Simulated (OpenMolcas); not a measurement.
# NO2 (nitrogen dioxide) at UHF/3-21G

We compute energy and gradient of NO2 (nitrogen dioxide). 

The results are computed with OpenMolcas 26.06.

**Experimental background.**

NIST CCCBDB quotes, for the gas: dipole moment 0.32 D.

The results are compared with them further down.

## (1) The structure to begin with

NO2 has 3 atoms, charge 0, and is taken as a doublet. SMILES: `[O]N=O`. The shape is that of a PBE0-D4/def2-TZVP optimisation.

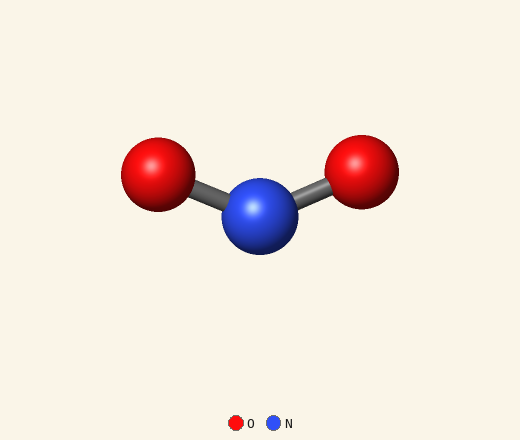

The structure, seen from a chosen angle (oxygen red, nitrogen blue).

## (2) Energy and forces at UHF/3-21G

File calc.inp:

```
* NO2 Hartree-Fock
&gateway
baslib = $CurrDir
coord
3
bohr
O      0.39638895    -2.04504271     0.00117163
N     -0.50166559    -0.01721540    -0.27569214
O      0.10523885     2.06225812     0.27452051
basis = 3-21G
group = NoSym
&seward
&scf
uhf
spin = 2
thresholds = 1e-10 1e-07 1e-07 1e-05
prorbitals = 1 1
&alaska
```

The basis set 3-21G is read from a file made from the Basis Set Exchange's data (not shown).

Command:

```console
$ export MOLCAS_MEM=1860
$ pymolcas calc.inp > calc.log
```

Output:

```text
--- Start Module: gateway ---
[...]
--- Stop Module: gateway /rc=_RC_ALL_IS_WELL_ ---
[...]
      Basis functions           27
[...]
--- Start Module: scf ---
[...]
       Convergence after  18 Iterations
[...]
::    Total SCF energy                               -202.8418478838
[...]
      Total spin, S                                     0.5077714744
[...]
      Total electronic charge=   23.000000
      Total            charge=   -0.000000
[...]
      Dipole Moment (debye):
      Origin of the operator (angstrom)=    0.0115    0.0004    0.0063
                   X= -5.5332E-01               Y= -1.9010E-02               Z= -3.0409E-01           Total=  6.3166E-01
      Quadrupole Moment (debye*angstrom):
[...]
--- Stop Module: scf /rc=_RC_ALL_IS_WELL_ ---
--- Start Module: alaska ---
[...]
 *              Molecular gradients               *
 **************************************************
  Irreducible representation: a
 ------------------------------------------------------------------------------------------
                              X                       Y                       Z
 ------------------------------------------------------------------------------------------
  O1               -8.99437204829878E-03    3.53764220024857E-02   -1.18706786562450E-03
  N2                1.29408250862850E-02    4.40553845143576E-04    7.11148311995968E-03
  O3               -3.94645303798669E-03   -3.58169758476414E-02   -5.92441525433740E-03
 ------------------------------------------------------------------------------------------
--- Stop Module: alaska /rc=_RC_ALL_IS_WELL_ ---
[...]
```

Run time: 1.5 s. Hardware: 1 thread of Intel Xeon 6975P-C (Granite Rapids), shared host; peak memory 0.37 GiB.

## (3) Results

Level: UHF/3-21G.

```
                          quantity          value
                      total energy  -202.84185 Eh
                     dipole moment         0.63 D
HOMO energy (highest over α and β)      -13.20 eV
 LUMO energy (lowest over α and β)        1.57 eV
                              ⟨S²⟩          0.766
          largest force on an atom     1.878 eV/Å
```

What this shows: The run may have ended on a state above the lowest. The largest force is 1.88 eV/Å: the shape isn't a stationary point for this species at this level. Mulliken charges run from -0.34 on O1 to +0.68 on N2; they depend strongly on the basis. The measured dipole moment is 0.32 D (NIST CCCBDB); the computed value is 0.31 D (97 %) too high.
